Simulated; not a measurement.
# NbC (Niobocarbide, Fm-3m) under uniaxial strain along [110]

Aim: how do the optical modes of NbC (Niobocarbide, Fm-3m) shift and split under this strain?

Main program and level: unnamed code; DFT PBEsol, scalar-relativistic, plane waves, PAW; PAW set soft_1.

**1. Starting point**

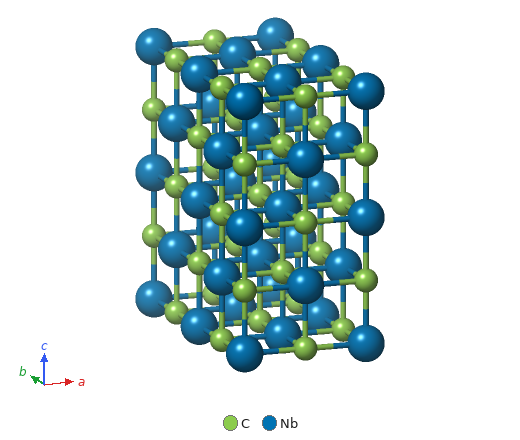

The cell as given, slightly off an axis (carbon green, niobium blue). 1×2×2 cells are drawn. This picture shows the conventional cell, with its axes. Some periodic images of atoms are drawn too.

**2. Bringing the structure to rest**

Harmonic phonons are second derivatives at a point where the forces vanish, and they are wanted at zero stress, so atoms and cell are relaxed first.

File input.yaml:

```yaml
crystal:
  lattice:
    - [0.0, 2.23455, 2.23455]
    - [2.23455, 0.0, 2.23455]
    - [2.23455, 2.23455, 0.0]
  atoms:
    - { symbol: C, position: [0.5, 0.5, 0.5] }
    - { symbol: Nb, position: [0.0, 0.0, 0.0] }
kpoints:
  mp_grid: { grid: [16, 16, 16] }
hamiltonian:
  xc: pbesol
  pseudopotentials: { kind: paw, paw: { folder: soft_1 }, xc_functional: pbe }
scf:
  occupations: { method: gaussian, width: 0.1 }
output:
  forces: true
  stress: true
  eigenvalues: true
relax:
  adjacent_minimum: "off"
  f_tol: 0.005
  max_steps: 80
  cell: { stress_tol: 0.05 }
```

Launch:

```bash
dft run input.yaml --threads 4 --pin off --max-ram 10240MiB --backend cpu --events-out ev --progress --plain --runs-dir out
```

Numbers of over 12 decimals in the logs are rounded to 6 here.

Log:

```text
Engine: dft, aarch64-unknown-linux-gnu
Pseudopotentials: kind: paw
Pseudopotential: C, paw, valence charge 4, recommended cutoff 420 eV (normal), soft_1/C.paw
Pseudopotential: Nb, paw, valence charge 13, recommended cutoff 420 eV (normal), soft_1/Nb.paw
Functional definition: PBEsol
  exchange = pbesol_x
  correlation = pbesol_c
Crystal: 2 atoms, lattice volume = 22.315 Å³
Basis set: ecut = 420 eV, 411 PW (Γ), exchange–correlation on 48×48×48 points (8 copies of the dense FFT grid, shifted against one another)
Bands: 13, of which v1, the nominal top of the filled ones, is band 9 counted from 1 (8 counted from 0)
Symmetry: 48 space group operations
Space group: Fm-3m (ITA 225), of the structure as read, at distance tolerance 2.8e-5 Å
k-points: 145 of 4096
Non-local potential: C, projectors of the file, l = 0: 2, l = 1: 2, l = 2: 1
Non-local potential: Nb, projectors of the file, l = 0: 3, l = 1: 2, l = 2: 2, l = 3: 1
PAW form: soft (Blöchl's): semilocal exchange-correlation on the pseudo side does not see the compensation charge
PAW frozen core: C, regenerated for the run's functional, and the local potential with it (the file was generated under x = pbe(κ = 0.804, μ = 0.219515), c = pbe(β = 0.066725))
PAW frozen core: Nb, regenerated for the run's functional, and the local potential with it (the file was generated under x = pbe(κ = 0.804, μ = 0.219515), c = pbe(β = 0.066725))
PAW one-centre angular grid: C, 110 points (default); XC on 64 Gauss nodes
PAW one-centre angular grid: Nb, 590 points (default); XC on 64 Gauss nodes
Initial density: superposition of atomic densities (chi_scale 0.1, normalization cell, long waves kept (reshape's long-wave potential 0.00 eV rms))
Initial wavefunctions: pseudopotential atomic-orbital guess
Functional: x = pbesol(κ = 0.804, μ = 0.123457), c = pbesol(β = 0.046)
SCF iter   1: F=—  HF=-4745.556419 eV  |F-HF|=—  |Δ(HF+E_count)|=         —  Δρ=1.59e-1  dr2=8.34e0  ethr=3.10e-3  ⟨swp⟩=5.0  Hψ=9135  notcnv=0
preconditioner: auto → none  [metal: Δε(μ)=0.006 eV  Ē_g=10.626 eV  σ=0.100 eV  W_gap=0.04  n_scr=8 (ndim 8)  ℏωp=23.6 eV  f_vac=0.000  D(μ)=0.82/eV (n_scr^D=8)  sad-step TF]
SCF iter   2: F=—  HF=-4744.478769 eV  |F-HF|=—  |Δ(HF+E_count)|=    1.08e0  Δρ=1.13e-1  dr2=4.20e0  ethr=3.10e-3  ⟨swp⟩=2.1  Hψ=3697  notcnv=0  defer=53
SCF iter   3: F=—  HF=-4743.440599 eV  |F-HF|=—  |Δ(HF+E_count)|=    1.04e0  Δρ=1.99e-2  dr2=1.22e-1  ethr=3.10e-3  ⟨swp⟩=2.7  Hψ=3598  notcnv=0  defer=53
SCF iter   4: F=—  HF=-4743.414649 eV  |F-HF|=—  |Δ(HF+E_count)|=   2.59e-2  Δρ=1.23e-3  dr2=1.46e-4  ethr=7.16e-4  ⟨swp⟩=2.0  Hψ=3603  notcnv=0  defer=53
SCF iter   5: F=—  HF=-4743.414815 eV  |F-HF|=—  |Δ(HF+E_count)|=   1.65e-4  Δρ=2.43e-4  dr2=5.88e-6  ethr=8.59e-7  ⟨swp⟩=2.1  Hψ=2611  notcnv=0  defer=53
SCF iter   6: F=—  HF=-4743.414818 eV  |F-HF|=—  |Δ(HF+E_count)|=   2.70e-6  Δρ=1.73e-5  dr2=1.45e-8  ethr=5.88e-10  ⟨swp⟩=5.0  Hψ=8454  notcnv=0
SCF iter   7: F=-4743.414818 eV  HF=-4743.414818 eV  |F-HF|=1.55e-9  |Δ(HF+E_count)|=   1.99e-8  Δρ=2.65e-6  dr2=1.97e-9  ethr=8.52e-11  ⟨swp⟩=2.0  Hψ=5632  notcnv=0
SCF 1 converged in 7 iterations: F = -4743.414818 eV  dr2 = 1.97e-9
  greatest PAW one-centre occupation: 0.998 electrons in one spin orbital (limit 2), on the Nb atom at site 1 (counted from 0), in its partial waves of l = 0
relax step   1: F+E_penalty+E_count = -4743.41481757 eV  Δ(F+E_penalty+E_count) = +0.000e0 eV  max|allowed force component| = 4.536e-30 eV/Å  Δτ_max = 0.0000 Å  P = -4.033 GPa  Ω = 22.315 Å³  (7 SCF iters, dr2 threshold 1.00e-7 eV, accepted)
Crystal: 2 atoms, lattice volume = 21.881 Å³
Initial density: handed on by an earlier stage of this run
Initial wavefunctions: those handed on with the density
iter 1 solved again at ethr=3.89e-5 eV; its pass at ethr=3.10e-3 eV (dr2=6.61e-3 eV) is discarded
SCF iter   1: F=—  HF=-4743.419273 eV  |F-HF|=—  |Δ(HF+E_count)|=         —  Δρ=4.76e-3  dr2=6.28e-3  ethr=3.89e-5  ⟨swp⟩=1.0  Hψ=10819  notcnv=0
preconditioner: auto → none  [metal: Δε(μ)=0.051 eV  Ē_g=9.566 eV  σ=0.100 eV  W_gap=0.28  n_scr=8 (ndim 8)  ℏωp=23.8 eV  f_vac=0.000  D(μ)=0.70/eV (n_scr^D=0)]
SCF iter   2: F=—  HF=-4743.418076 eV  |F-HF|=—  |Δ(HF+E_count)|=   1.20e-3  Δρ=1.90e-3  dr2=1.06e-3  ethr=3.69e-5  ⟨swp⟩=1.2  Hψ=1948  notcnv=0
SCF iter   3: F=—  HF=-4743.417830 eV  |F-HF|=—  |Δ(HF+E_count)|=   2.47e-4  Δρ=2.57e-4  dr2=1.33e-5  ethr=6.23e-6  ⟨swp⟩=1.6  Hψ=2132  notcnv=0
SCF iter   4: F=—  HF=-4743.417828 eV  |F-HF|=—  |Δ(HF+E_count)|=   1.09e-6  Δρ=3.53e-5  dr2=1.40e-7  ethr=7.81e-8  ⟨swp⟩=2.1  Hψ=2339  notcnv=0
iter 5 did not close the SCF: its close was put off for the readings that it lacked (scf_convergence_deferred on its scf_iter line)
SCF iter   5: F=-4743.417829 eV  HF=-4743.417829 eV  |F-HF|=8.96e-10  |Δ(HF+E_count)|=   4.82e-8  Δρ=5.90e-6  dr2=3.51e-9  ethr=8.25e-10  ⟨swp⟩=2.4  Hψ=2854  notcnv=0
SCF iter   6: F=-4743.417829 eV  HF=-4743.417829 eV  |F-HF|=1.36e-10  |Δ(HF+E_count)|=  7.08e-10  Δρ=7.76e-7  dr2=1.64e-10  ethr=2.07e-11  ⟨swp⟩=1.7  Hψ=5182  notcnv=0
SCF 2 converged in 6 iterations: F = -4743.417829 eV  dr2 = 1.64e-10
relax step   2: F+E_penalty+E_count = -4743.41782854 eV  Δ(F+E_penalty+E_count) = -3.011e-3 eV  max|allowed force component| = 1.630e-29 eV/Å  Δτ_max = 0.0000 Å  P = +2.199 GPa  Ω = 21.881 Å³  energy of the carried Pulay correction = +3.844e-4 eV  (6 SCF iters, dr2 threshold 2.00e-7 eV, accepted)
Crystal: 2 atoms, lattice volume = 22.032 Å³
iter 1 solved again at ethr=4.86e-6 eV; its pass at ethr=3.10e-3 eV (dr2=8.26e-4 eV) is discarded
SCF iter   1: F=—  HF=-4743.418888 eV  |F-HF|=—  |Δ(HF+E_count)|=         —  Δρ=1.68e-3  dr2=7.94e-4  ethr=4.86e-6  ⟨swp⟩=1.0  Hψ=10358  notcnv=0
preconditioner: auto → none  [metal: Δε(μ)=0.090 eV  Ē_g=9.484 eV  σ=0.100 eV  W_gap=0.48  n_scr=8 (ndim 8)  ℏωp=23.7 eV  f_vac=0.000  D(μ)=0.72/eV (n_scr^D=0)]
SCF iter   2: F=—  HF=-4743.418737 eV  |F-HF|=—  |Δ(HF+E_count)|=   1.51e-4  Δρ=6.74e-4  dr2=1.34e-4  ethr=4.67e-6  ⟨swp⟩=1.2  Hψ=1949  notcnv=0
SCF iter   3: F=—  HF=-4743.418705 eV  |F-HF|=—  |Δ(HF+E_count)|=   3.16e-5  Δρ=9.05e-5  dr2=1.65e-6  ethr=7.89e-7  ⟨swp⟩=1.6  Hψ=2177  notcnv=0
iter 4 did not close the SCF: its close was put off for the readings that it lacked (scf_convergence_deferred on its scf_iter line)
SCF iter   4: F=-4743.418705 eV  HF=-4743.418705 eV  |F-HF|=2.09e-10  |Δ(HF+E_count)|=   3.14e-7  Δρ=1.24e-5  dr2=1.62e-8  ethr=9.71e-9  ⟨swp⟩=2.1  Hψ=2362  notcnv=0
iter 5 did not close the SCF: its close was put off for the readings that it lacked (scf_convergence_deferred on its scf_iter line)
SCF iter   5: F=-4743.418705 eV  HF=-4743.418705 eV  |F-HF|=5.28e-11  |Δ(HF+E_count)|=   6.54e-9  Δρ=1.94e-6  dr2=3.44e-10  ethr=9.55e-11  ⟨swp⟩=2.4  Hψ=2897  notcnv=0
SCF iter   6: F=-4743.418705 eV  HF=-4743.418705 eV  |F-HF|=1.64e-11  |Δ(HF+E_count)|=  8.73e-11  Δρ=2.71e-7  dr2=2.07e-11  ethr=2.02e-12  ⟨swp⟩=1.0  Hψ=4866  notcnv=0
SCF 3 converged in 6 iterations: F = -4743.418705 eV  dr2 = 2.07e-11
relax step   3: F+E_penalty+E_count = -4743.41870474 eV  Δ(F+E_penalty+E_count) = -8.762e-4 eV  max|allowed force component| = 3.681e-30 eV/Å  Δτ_max = 0.0000 Å  P = -0.044 GPa  Ω = 22.032 Å³  energy of the carried Pulay correction = +2.496e-4 eV  (6 SCF iters, dr2 threshold 2.00e-7 eV, accepted)
[...]
relax step   4: F+E_penalty+E_count = -4743.41846501 eV  Δ(F+E_penalty+E_count) = +2.397e-4 eV  max|allowed force component| = 2.761e-30 eV/Å  Δτ_max = 0.0000 Å  P = -0.059 GPa  Ω = 22.032 Å³  stress off target by 5.93e-2 GPa  SCF on the basis re-selected at this cell (its energy is not comparable with the rows above)  (8 SCF iters)
[...]
relax step   5: F+E_penalty+E_count = -4743.41846938 eV  Δ(F+E_penalty+E_count) = -4.370e-6 eV  max|allowed force component| = 5.654e-30 eV/Å  Δτ_max = 0.0000 Å  P = -0.001 GPa  Ω = 22.028 Å³  energy of the carried Pulay correction = +3.617e-6 eV  (7 SCF iters, dr2 threshold 8.78e-9 eV, accepted)
iter 1 solved again at ethr=2.89e-8 eV; its pass at ethr=3.10e-3 eV (dr2=4.91e-6 eV) is discarded
SCF iter   1: F=—  HF=-4743.418460 eV  |F-HF|=—  |Δ(HF+E_count)|=         —  Δρ=1.54e-6  dr2=2.05e-10  ethr=2.89e-8  ⟨swp⟩=3.2  Hψ=14963  notcnv=0
eigensolver tolerance schedule: the retry pair's looser diagonalisation over-reported the residual by 23915.85 of it (diagonalisation noise at 0.29 of the residual, at the tolerance the schedule requests for it); recorded, not acted on — ethr = c·dr2/N_el stays at c = 1.0e-1
preconditioner: auto → none  [metal: Δε(μ)=0.082 eV  Ē_g=9.491 eV  σ=0.100 eV  W_gap=0.44  n_scr=8 (ndim 8)  ℏωp=23.7 eV  f_vac=0.000  D(μ)=0.71/eV (n_scr^D=0)]
SCF iter   2: F=—  HF=-4743.418460 eV  |F-HF|=—  |Δ(HF+E_count)|=   7.75e-7  Δρ=7.50e-7  dr2=4.13e-11  ethr=1.21e-12  ⟨swp⟩=3.0  Hψ=3931  notcnv=0
iter 3 did not close the SCF: its close was put off for the readings that it lacked (scf_convergence_deferred on its scf_iter line)
SCF iter   3: F=-4743.418460 eV  HF=-4743.418460 eV  |F-HF|=1.82e-12  |Δ(HF+E_count)|=  9.09e-12  Δρ=4.27e-7  dr2=1.02e-11  ethr=1.00e-12  ⟨swp⟩=1.0  Hψ=1885  notcnv=0
iter 4 did not close the SCF: its close was put off for the readings that it lacked (scf_convergence_deferred on its scf_iter line)
SCF iter   4: F=-4743.418460 eV  HF=-4743.418460 eV  |F-HF|=9.09e-13  |Δ(HF+E_count)|=  6.37e-12  Δρ=3.11e-8  dr2=2.48e-13  ethr=1.00e-12  ⟨swp⟩=1.0  Hψ=1885  notcnv=0
iter 5 did not close the SCF: its close was put off for the readings that it lacked (scf_convergence_deferred on its scf_iter line)
SCF iter   5: F=-4743.418460 eV  HF=-4743.418460 eV  |F-HF|=1.82e-12  |Δ(HF+E_count)|=  2.73e-12  Δρ=1.12e-8  dr2=2.56e-14  ethr=1.00e-12  ⟨swp⟩=1.0  Hψ=1885  notcnv=0
iter 6 did not close the SCF: its close was put off for the readings that it lacked (scf_convergence_deferred on its scf_iter line)
SCF iter   6: F=-4743.418460 eV  HF=-4743.418460 eV  |F-HF|=9.09e-13  |Δ(HF+E_count)|=  1.82e-12  Δρ=4.45e-9  dr2=5.26e-15  ethr=1.00e-12  ⟨swp⟩=1.0  Hψ=1885  notcnv=0
SCF iter   7: F=-4743.418460 eV  HF=-4743.418460 eV  |F-HF|=0.00e0  |Δ(HF+E_count)|=    0.00e0  Δρ=1.57e-9  dr2=6.21e-16  ethr=1.00e-12  ⟨swp⟩=2.0  Hψ=4906  notcnv=0
SCF 6 converged in 7 iterations: F = -4743.418460 eV  dr2 = 6.21e-16
relax step   6: F+E_penalty+E_count = -4743.41845952 eV  Δ(F+E_penalty+E_count) = +9.856e-6 eV  max|allowed force component| = 1.236e-29 eV/Å  Δτ_max = 0.0000 Å  P = -0.001 GPa  Ω = 22.028 Å³  stress off target by 7.86e-4 GPa  SCF on the basis re-selected at this cell (its energy is not comparable with the rows above)  (7 SCF iters)
basis re-selected at this cell: Δ(F+E_penalty+E_count) = +9.856e-6 eV, ΔP = -0.000 GPa vs the last step (what re-selecting the basis moved, of the pressure what is left beyond the Pulay correction that the steps carried, after the strain that the cell walked since its last selection, with what the two solves' SCF thresholds leave and, on support functions, any second-order correction that the steps lacked; it is no m [...]
SCF converged after 7 iterations
Free energy (F): -4743.418460 eV
Harris-Foulkes:  -4743.418460 eV  (|F-HF|=0.00e0)
Internal energy: -4743.414888 eV  (E = F + TS)
E sigma→0 (E₀):  -4743.416674 eV
Entropy (-TS):   -0.003572 eV (-1.786 meV/atom)
Fermi energy:    18.948956 eV
--- Per-component energies (eV) ---
  E_band       = -29.351197
  E_kinetic    = 460.959988
  E_local      = -641.021764  (includes V_loc(G=0)·N_el)
  E_nonlocal   = 117.318100
  E_hartree    = 209.427482
  E_xc         = -213.169449
  E_vxc        = -260.311383  (∫ρ·V_xc dr)
  E_paw        = -3121.394169  (= ΣΔE_a)
  E_vpaw       = -125.151146  (= ΣTr[D̂ρ^β])
  E_aug_tail   = 0.000047  (compensation charges beyond the density's cutoff)
  E_ewald      = -1555.744931
  E_core_change = 0.209810  (= ΣΔE_core)
  E_smearing   = -0.003572  (= −TS)
  E_closure    = 0.000000  (closes the sum)
  Σ components = -4743.418460   (vs F -4743.418460, Δ=0.00e0)
--- Forces (eV/Å), atoms counted from 1 ---
  atom   1  C     -0.00000000     0.00000000    -0.00000000
  atom   2  Nb     0.00000000    -0.00000000     0.00000000
  max |Σ_I F_I| component: 2.16e-29 eV/Å
--- Stress (GPa, compression-positive) ---
       -0.000786      -0.000000      -0.000000
       -0.000000      -0.000786      -0.000000
       -0.000000      -0.000000      -0.000786
  P = ⅓ Tr σ = -0.0008 GPa (-0.008 kbar)
--- Band table (eV; the first three rows and the last of 145) ---
  k-point 0: bands = [... 5 lower, 17.6153, 17.6153, 17.6153, 18.7608, 18.7608, 18.7608, 19.3318, 19.3318]
  k-point 1: bands = [... 5 lower, 17.1538, 17.4543, 17.4543, 18.1571, 18.1571, 19.0257, 20.2970, 20.2970]
  k-point 2: bands = [... 5 lower, 16.2632, 16.6659, 16.6659, 18.2244, 18.2244, 19.4035, 21.6083, 21.6083]
  k-point 144: bands = [... 5 lower, 14.2751, 14.5423, 14.5423, 20.5386, 20.5386, 22.3022, 24.2738, 24.5410]
--- Relaxed structure (4 steps of the walk, 4 accepted, 2 SCFs on fresh bases) ---
  F+E_penalty+E_count = -4743.41845952 eV   max|allowed force component| = 1.236e-29 eV/Å   (the final SCF, on the basis selected at the relaxed cell)
  cell:  # Å, volume = 22.0283 Å³
    - [0, 2.224933, 2.224933]
    - [2.224933, 0, 2.224933]
    - [2.224933, 2.224933, 0]
  atoms:
    - { symbol: C, position: [0.500000, 0.500000, 0.500000] }
    - { symbol: Nb, position: [0, 0, 0] }
```

Run time: 8 s. Hardware: 4 threads of Arm Neoverse N1, shared host; peak memory 0.35 GiB.

Step by step:

```
step  energy less that of the first step (eV)  largest force component (eV/Å)  pressure (GPa)  volume (Å³)
   1                                   0.0000                          0.0000           -4.03        22.32
   2                                  -0.0030                          0.0000            2.20        21.88
   3                                  -0.0039                          0.0000           -0.04        22.03
  4*                                  -0.0036                          0.0000           -0.06        22.03
   5                                  -0.0037                          0.0000            0.00        22.03
  6*                                  -0.0036                          0.0000            0.00        22.03
```

Relaxation steps marked * repeat the geometry before them on a plane-wave basis chosen anew for their cell, so energy and pressure can jump there.

Forces are held to the 48 operations that the run works with; a distortion that breaks them can't arise in this run.

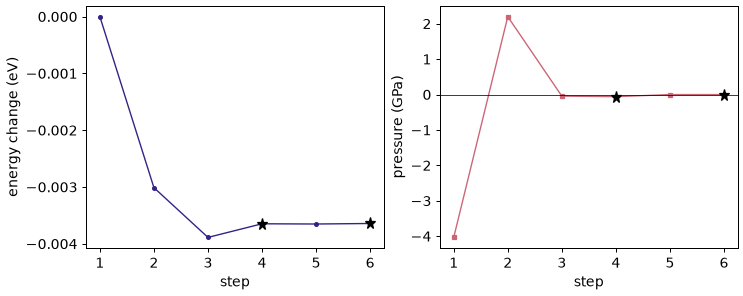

Energy and pressure along the relaxation. Stars mark steps on a basis chosen anew.

```
conventional cell, symmetrised  before  after  change
                         a (Å)   4.469  4.450  -0.4 %
                         b (Å)   4.469  4.450  -0.4 %
                         c (Å)   4.469  4.450  -0.4 %
              volume (Å³/atom)   11.16  11.01  -1.3 %
```

Final coordinates:

```cif
data_structure
_symmetry_space_group_name_H-M 'P 1'
_symmetry_Int_Tables_number 1
_cell_length_a 3.1465
_cell_length_b 3.1465
_cell_length_c 3.1465
_cell_angle_alpha 60.000
_cell_angle_beta 60.000
_cell_angle_gamma 60.000
_cell_volume 22.03
loop_
_atom_site_label
_atom_site_type_symbol
_atom_site_fract_x
_atom_site_fract_y
_atom_site_fract_z
_atom_site_occupancy
C1 C 0.50000 0.50000 0.50000 1
Nb2 Nb 0.00000 0.00000 0.00000 1
```

Numbers from this step:

| Property | Result |
| --- | --- |
| pressure | -7.86e-4 GPa |
| volume per atom | 11.01 Å³ |
| gap on the k-mesh | 0 eV |

In this step the volume went from 11.16 to 11.01 Å³/atom.

**3. Tight relaxation**

Phonons need small forces and stress, so the relaxation is finished with tight tolerances on 16×16×16 k points.

input.yaml, the sections that differ from step 2:

```yaml
crystal:
  lattice:
    - [0.0, 2.2249334338, 2.2249334338]
    - [2.2249334338, 0.0, 2.2249334338]
    - [2.2249334338, 2.2249334338, 0.0]
  atoms:
    - { symbol: C, position: [0.5, 0.5, 0.5] }
    - { symbol: Nb, position: [0.0, 0.0, 0.0] }
scf:
  occupations: { method: methfessel_paxton, width: 0.2 }
relax:
  adjacent_minimum: "off"
  f_tol: 0.001
  max_steps: 60
  cell: { stress_tol: 0.01 }
# kpoints, hamiltonian, output: as in step 2
```

Log:

```text
[...]
Crystal: 2 atoms, lattice volume = 22.028 Å³
Basis set: ecut = 420 eV, 411 PW (Γ), exchange–correlation on 48×48×48 points (8 copies of the dense FFT grid, shifted against one another)
Bands: 13, of which v1, the nominal top of the filled ones, is band 9 counted from 1 (8 counted from 0)
Symmetry: 48 space group operations
[...]
k-points: 145 of 4096
[...]
k-point 144: bands = [... 5 lower, 14.2763, 14.5435, 14.5435, 20.5402, 20.5402, 22.3040, 24.2757, 24.5431, ... 4 higher]
--- Relaxed structure (2 steps of the walk, 2 accepted, 1 SCFs on fresh bases) ---
[...]
cell:  # Å, volume = 22.0268 Å³
    - [0, 2.224882, 2.224882]
    - [2.224882, 0, 2.224882]
    - [2.224882, 2.224882, 0]
  atoms:
    - { symbol: C, position: [0.5, 0.5, 0.5] }
    - { symbol: Nb, position: [0, 0, 0] }
[key lines of the parts left out:]
SCF converged after 5 iterations
Free energy (F): -4743.416643 eV
Fermi energy:    18.956885 eV
P = ⅓ Tr σ = 0.0073 GPa (0.073 kbar)
```

The job ended after 4.4 s (4 threads; peak memory 0.35 GiB).

Little changed from the start: no atom moved by 0.005 Å and no cell edge by 0.1 %.

Numbers from this step:

```yaml
pressure: 0.007291 GPa
```

The forces vanish by symmetry and the pressure is 0.007 GPa, within the tolerances set. The cell now holds 11.01 Å³/atom.

[end of part 1 of 3]

[Logs are printed without paths, hosts, clocks, repeated set-up lines and the standing remarks that a program may print on its own settings, such as how far it seeks lower states.]

[Hosts, paths, dates, database ids (printed as entryN), source tags and the programs' standing remarks are cut or masked in the printed files.]
